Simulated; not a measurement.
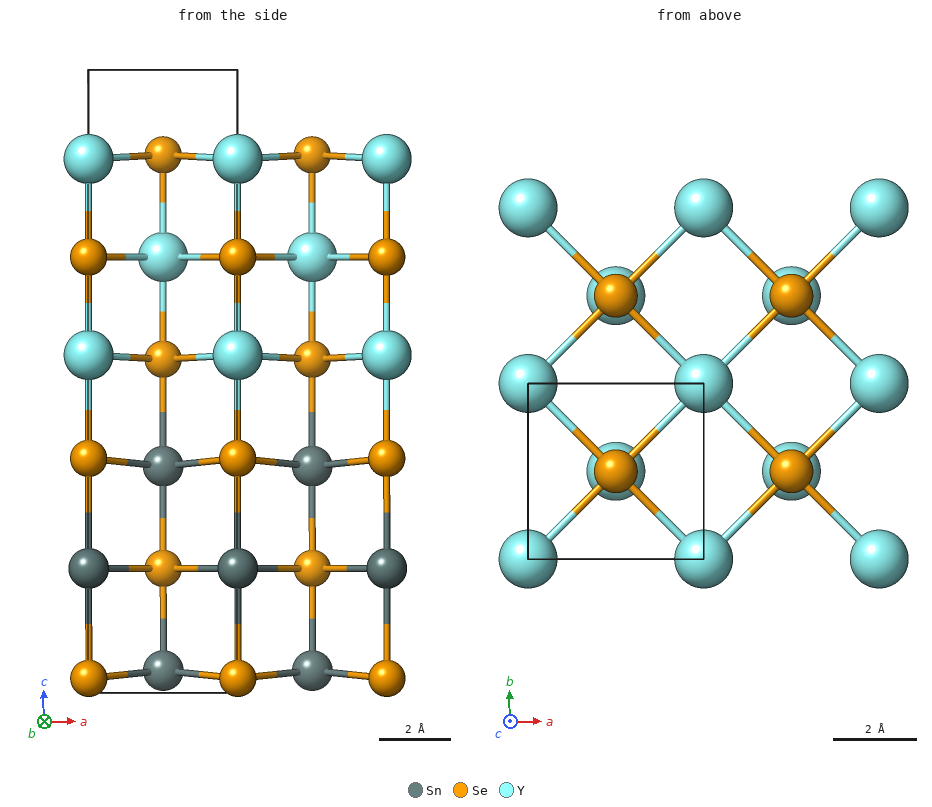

A ball-and-stick picture of a periodic stack of two materials, seen from the side and from above; the box is the simulation cell in a reduced setting, and 2×2 cells are drawn in the plane (a layer on the cell's face shows at both ends).

Describe the two parts of the stack.

SnSe (1 0 0) (Fm-3m, 6 atoms) and YSe (1 0 0) (Fm-3m, 6 atoms).

Give the in-plane cell and the period of the stack.

The in-plane vectors are 4.26 and 4.26 Å long, those of SnSe, to which YSe is strained; the stack repeats after 17.8 Å.

The atoms and the stacking vector were relaxed with DFT r2SCAN, scalar-relativistic, plane waves, PAW, the in-plane cell held. The two parents, named as they started, are listed structures, not always the stable forms, and thin layers can change their stacking on relaxation.

Time and hardware: the r2SCAN cell relaxation behind this (12 atoms in its input) took 4.4 min (wall time) on 2 threads of Intel Xeon 6975P-C (Granite Rapids), with a peak memory of 2.5 GiB. The host was shared with other jobs. The program was a development build.
